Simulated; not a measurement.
## What a change does: single-point calculation on AlInSb$_{2}$

System: AlInSb$_{2}$ (Pm, 4 atoms in the cell).
Method of run A: DFT r2SCAN, scalar-relativistic, plane waves, PAW, no spin polarisation.

The structure derives from a Materials Project entry. Text and figures count atoms from 1; the logs count them from 0 in places.

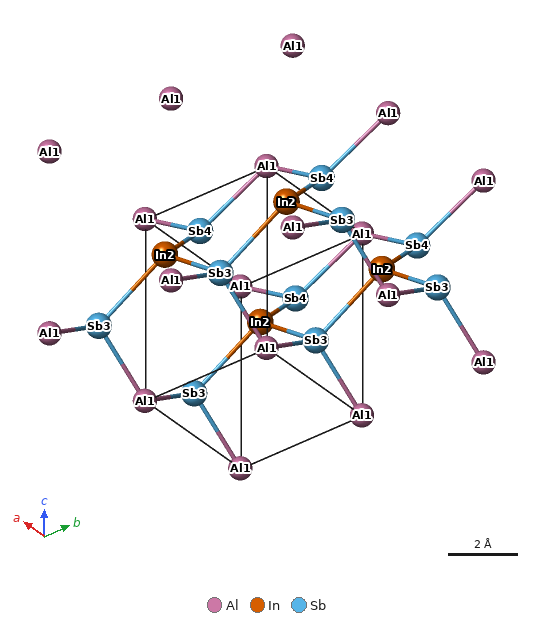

Fig. 1: The structure (ball-and-stick view of the cell of the calculation, set on other vectors, repeated 2 × 2 × 1, seen at an oblique angle; atoms are numbered from 1 in the order of the input). An atom can appear more than once, as a periodic image.

**Input, run A**
```yaml
crystal:
  lattice:
    - [4.4978524244, 0.0, 0.0]
    - [0.0, 4.4978524244, 0.0]
    - [0.0, 0.0, 6.3580304313]
  atoms:
    - { symbol: Al, position: [0.0, 0.0084213603, 0.0] }
    - { symbol: In, position: [0.5, 0.436137184, 0.5] }
    - { symbol: Sb, position: [0.0, 0.4916571162, 0.2330317749] }
    - { symbol: Sb, position: [0.5, 0.0666984978, 0.7669682251] }
basis:
  ecutwfc: 500
kpoints:
  mp_grid: { grid: [6, 6, 4] }
hamiltonian:
  xc: r2scan
scf:
  occupations: { method: gaussian, width: 0.05 }
output:
  forces: true
  stress: true
  eigenvalues: true
```

Command:
```bash
dft run input.yaml --threads 2 --pin off --max-ram 5120MiB --backend cpu --events-out ev --progress --plain --runs-dir out
```

Hardware: 2 threads of Arm Neoverse V1, 24 GiB of memory available, shared host.

**Output, shortened to warnings, some set-up lines, iterations and results (run A)**
```
Basis set: ecut = 500 eV, 3299 PW (Γ), exchange–correlation on 144×144×192 points (64 copies of the dense FFT grid, shifted against one another)
Symmetry: 2 space group operations
k-points: 56 of 144 (time reversal used)
Initial density: superposition of atomic densities (neutral atoms: chi_scale 0, normalization atom), corrected by the library's trained network
[...]
SCF iter   1: F=—  HF=-19150.206591 eV  |F-HF|=—  |Δ(HF+E_count)|=         —  Δρ=4.92e-3  dr2=2.50e-2  dr2_τ=1.63e-2  ethr=1.77e-3  ⟨swp⟩=8.2  Hψ=7718  notcnv=0
SCF iter   2: F=—  HF=-19150.232028 eV  |F-HF|=—  |Δ(HF+E_count)|=   2.54e-2  Δρ=2.36e-3  dr2=5.69e-3  dr2_τ=9.95e-5  ethr=5.43e-5  ⟨swp⟩=2.0  Hψ=2968  notcnv=0  defer=56
SCF iter   3: F=—  HF=-19150.231928 eV  |F-HF|=—  |Δ(HF+E_count)|=   9.94e-5  Δρ=5.90e-4  dr2=3.55e-4  dr2_τ=9.23e-6  ethr=1.24e-5  ⟨swp⟩=2.0  Hψ=1834  notcnv=0
SCF iter   4: F=—  HF=-19150.231982 eV  |F-HF|=—  |Δ(HF+E_count)|=   5.36e-5  Δρ=1.08e-4  dr2=1.86e-5  dr2_τ=4.94e-7  ethr=7.72e-7  ⟨swp⟩=2.0  Hψ=2238  notcnv=0
SCF iter   5: F=—  HF=-19150.231992 eV  |F-HF|=—  |Δ(HF+E_count)|=   1.05e-5  Δρ=2.25e-5  dr2=7.74e-7  dr2_τ=5.44e-8  ethr=4.05e-8  ⟨swp⟩=2.0  Hψ=2240  notcnv=0
SCF iter   6: F=-19150.231993 eV  HF=-19150.231993 eV  |F-HF|=5.14e-9  |Δ(HF+E_count)|=   4.96e-7  Δρ=7.18e-6  dr2=9.29e-8  dr2_τ=3.60e-9  ethr=2.17e-10  ⟨swp⟩=7.6  Hψ=7593  …
SCF 1 converged in 6 iterations: F = -19150.231993 eV  dr2 = 9.29e-8
SCF converged after 6 iterations
Free energy (F): -19150.231993 eV
Harris-Foulkes:  -19150.231993 eV  (|F-HF|=5.14e-9)
Internal energy: -19150.231993 eV  (E = F + TS)
E sigma→0 (E₀):  -19150.231993 eV
Fermi energy:    7.106977 eV
--- Per-component energies (eV) ---
  E_band       = -512.184848
  E_kinetic    = 680.038138
  E_local      = -5390.911138  (includes V_loc(G=0)·N_el)
  E_nonlocal   = 1105.841861
  E_hartree    = 2374.206922
  E_xc         = -491.842368
  E_vxc        = -342.538795  (∫ρ·V_xc dr)
  E_paw        = -13864.344277  (= ΣΔE_a)
  E_vpaw       = -1335.495635  (= ΣTr[D̂ρ^β])
  E_aug_tail   = 0.000006  (compensation charges beyond the density's cutoff)
  E_vtau       = 22.474855  (kinetic-family band-sum trace: ∫τ·v_τ [+ j·A + Jᵃ·Aᵃ] dr)
  E_ewald      = -3565.138648
  E_core_change = 1.917512  (= ΣΔE_core)
  E_smearing   = -0.000000  (= −TS)
  E_closure    = -0.000000  (closes the sum)
  Σ components = -19150.231993   (vs F -19150.231993, Δ=0.00e0)
--- Forces (eV/Å), atoms counted from 1 ---
  atom   1  Al     0.00000000    -0.15164702    -0.24101642
  atom   2  In     0.00000000     4.23090314    -3.20951858
  atom   3  Sb     0.00000000     0.49447205     0.21186534
  atom   4  Sb     0.00000000    -4.57373406     3.23868694
  max |Σ_I F_I| component: 1.73e-5 eV/Å
--- Stress (GPa, compression-positive) ---
       -0.700785       0.000000       0.000000
        0.000000       4.838718      -6.382489
        0.000000      -6.382461       6.441972
  P = ⅓ Tr σ = 3.5266 GPa (35.266 kbar)
```

The input of run B differs as follows (lines with − go, lines with + come):
```diff
-    - { symbol: Al, position: [0.0, 0.0084213603, 0.0] }
-    - { symbol: In, position: [0.5, 0.436137184, 0.5] }
-    - { symbol: Sb, position: [0.0, 0.4916571162, 0.2330317749] }
-    - { symbol: Sb, position: [0.5, 0.0666984978, 0.7669682251] }
+    - { symbol: Al, position: [0.0, -0.0031580101, 0.0] }
+    - { symbol: In, position: [0.5, 0.523948556, 0.5] }
+    - { symbol: Sb, position: [0.0, 0.5031285814, 0.2330317749] }
+    - { symbol: Sb, position: [0.5, -0.0250119367, 0.7669682251] }
```

Predict how the results change.

With the same functional and potentials, run B lies 268.2 meV per atom lower. The gap on the mesh goes from 0.60 to 0.77 eV. The pressure goes from 3.53 to 0.47 GPa. The largest force goes from 5.604 to 1.628 eV/Å. The number of SCF iterations is the same.

**Output, shortened to warnings, some set-up lines, iterations and results (run B)**
```
Basis set: ecut = 500 eV, 3299 PW (Γ), exchange–correlation on 144×144×192 points (64 copies of the dense FFT grid, shifted against one another)
Symmetry: 2 space group operations
k-points: 56 of 144 (time reversal used)
Initial density: superposition of atomic densities (neutral atoms: chi_scale 0, normalization atom), corrected by the library's trained network
[...]
SCF iter   1: F=—  HF=-19151.283790 eV  |F-HF|=—  |Δ(HF+E_count)|=         —  Δρ=5.00e-3  dr2=2.50e-2  dr2_τ=1.29e-2  ethr=1.77e-3  ⟨swp⟩=8.2  Hψ=7924  notcnv=0
SCF iter   2: F=—  HF=-19151.305271 eV  |F-HF|=—  |Δ(HF+E_count)|=   2.15e-2  Δρ=2.23e-3  dr2=5.47e-3  dr2_τ=8.15e-5  ethr=5.43e-5  ⟨swp⟩=2.0  Hψ=2968  notcnv=0  defer=56
SCF iter   3: F=—  HF=-19151.304889 eV  |F-HF|=—  |Δ(HF+E_count)|=   3.83e-4  Δρ=6.25e-4  dr2=4.24e-4  dr2_τ=1.05e-5  ethr=1.19e-5  ⟨swp⟩=2.0  Hψ=1814  notcnv=0
SCF iter   4: F=—  HF=-19151.304923 eV  |F-HF|=—  |Δ(HF+E_count)|=   3.42e-5  Δρ=9.91e-5  dr2=1.86e-5  dr2_τ=6.40e-7  ethr=9.22e-7  ⟨swp⟩=2.0  Hψ=1953  notcnv=0
SCF iter   5: F=—  HF=-19151.304935 eV  |F-HF|=—  |Δ(HF+E_count)|=   1.21e-5  Δρ=2.85e-5  dr2=1.49e-6  dr2_τ=3.95e-8  ethr=4.04e-8  ⟨swp⟩=2.0  Hψ=1975  notcnv=0
SCF iter   6: F=-19151.304936 eV  HF=-19151.304936 eV  |F-HF|=4.70e-8  |Δ(HF+E_count)|=   6.65e-7  Δρ=8.15e-6  dr2=7.48e-8  dr2_τ=2.02e-9  ethr=2.17e-10  ⟨swp⟩=5.9  Hψ=7789  …
SCF 1 converged in 6 iterations: F = -19151.304936 eV  dr2 = 7.48e-8
SCF converged after 6 iterations
Free energy (F): -19151.304936 eV
Harris-Foulkes:  -19151.304936 eV  (|F-HF|=4.70e-8)
Internal energy: -19151.304936 eV  (E = F + TS)
E sigma→0 (E₀):  -19151.304936 eV
Fermi energy:    7.014267 eV
--- Per-component energies (eV) ---
  E_band       = -507.863306
  E_kinetic    = 678.283655
  E_local      = -5316.595554  (includes V_loc(G=0)·N_el)
  E_nonlocal   = 1105.647807
  E_hartree    = 2340.008910
  E_xc         = -491.003132
  E_vxc        = -341.352327  (∫ρ·V_xc dr)
  E_paw        = -13864.810882  (= ΣΔE_a)
  E_vpaw       = -1336.238042  (= ΣTr[D̂ρ^β])
  E_aug_tail   = 0.000006  (compensation charges beyond the density's cutoff)
  E_vtau       = 22.368788  (kinetic-family band-sum trace: ∫τ·v_τ [+ j·A + Jᵃ·Aᵃ] dr)
  E_ewald      = -3604.753257
  E_core_change = 1.917512  (= ΣΔE_core)
  E_smearing   = -0.000000  (= −TS)
  E_closure    = 0.000000  (closes the sum)
  Σ components = -19151.304936   (vs F -19151.304936, Δ=0.00e0)
--- Forces (eV/Å), atoms counted from 1 ---
  atom   1  Al     0.00000000     0.04532668    -0.03669536
  atom   2  In     0.00000000    -1.42836831    -0.40583910
  atom   3  Sb     0.00000000    -0.19253747     0.03303108
  atom   4  Sb     0.00000000     1.57557013     0.40950340
  max |Σ_I F_I| component: 8.97e-6 eV/Å
--- Stress (GPa, compression-positive) ---
       -0.102873       0.000000       0.000000
        0.000000       0.712916       1.922267
        0.000000       1.922251       0.812640
  P = ⅓ Tr σ = 0.4742 GPa (4.742 kbar)
```

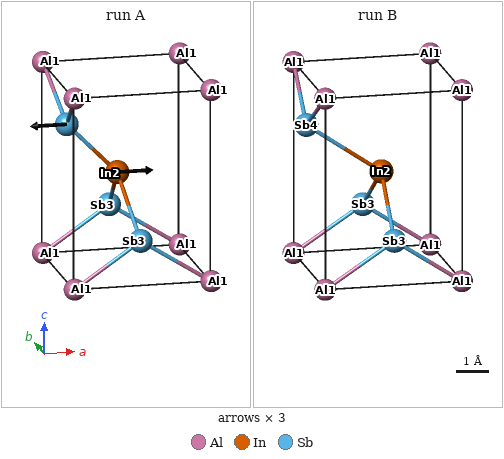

Fig. 2: The two input geometries at one scale (ball-and-stick view of the cell of the calculation, set on other vectors, seen slightly off an axis). The black arrows on the first give the shifts of the atoms relative to the cell, with their mean removed, magnified 3 times. Sb4 moves most: 0.41 Å. Largest moves by element: Sb 0.41 Å, In 0.40 Å, Al 0.05 Å. (The mean shift of all atoms is removed.) The lattice vectors keep their values. Among the contacts that change: In2–Sb4 3.305 → 2.645 Å, Al1–Sb3 2.756 → 2.670 Å, Al1–Sb4 2.706 → 2.695 Å, In2–Sb3 2.829 → 2.819 Å.

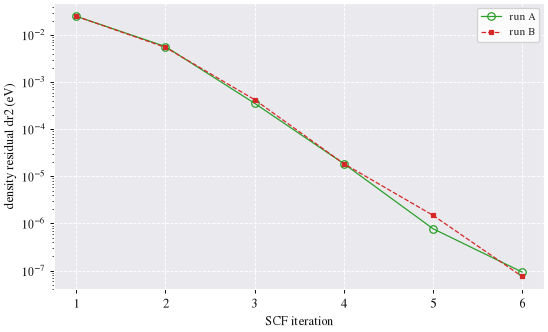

Fig. 3: Convergence of the two runs: density residual dr2 against the SCF iteration. Run A takes 6 iterations in all, and run B takes 6.

**The two runs side by side**

```csv
quantity,run A,run B
outcome,converged,converged
free energy per atom (eV),−4787.5580,−4787.8262
gap on the mesh (eV),0.60,0.77
pressure (GPa),3.53,0.47
largest force (eV/Å),5.604,1.628
SCF iterations,6,6
irreducible k-points,56,56
plane waves at Γ,3299,3299
wall time (shared host),25 s,25 s
```
